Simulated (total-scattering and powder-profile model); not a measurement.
# Rb₂ZnF₄: the same G(r) from short and from long data

Rb₂ZnF₄, tetragonal, space group I4/mmm (No. 139), a = 4.123 Å and c = 13.683 Å (computed by DFT). G(r) was computed from the structure for neutrons, with the data cut at Q = 8 and 35 Å⁻¹.

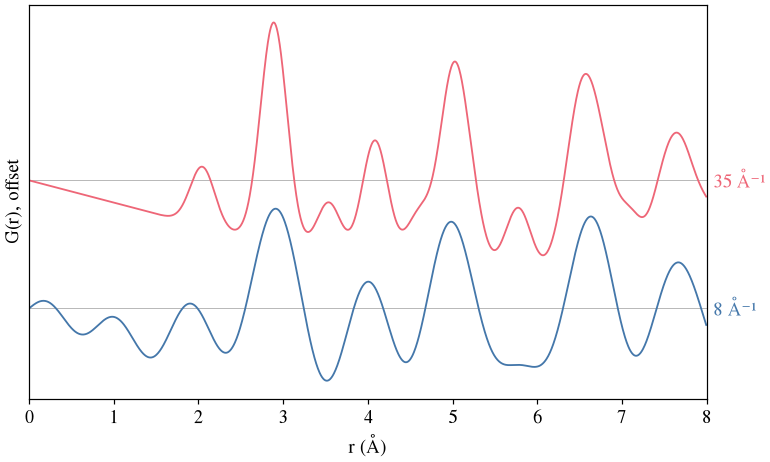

Two distances can be told apart only if they differ by about π/Q_max, which is 0.39 Å at 8 Å⁻¹ and 0.09 Å at 35 Å⁻¹. Thermal motion sets another limit: the pairs at the first distance alone give a peak about 0.34 Å wide, however far the data go. The cut also leaves ripples around every peak, with a period of about 2π/Q_max, 0.79 Å in the lowest curve. They are no distances, though they look like small peaks. Whether Rb₂ZnF₄ takes this structure at room conditions isn't tested here.
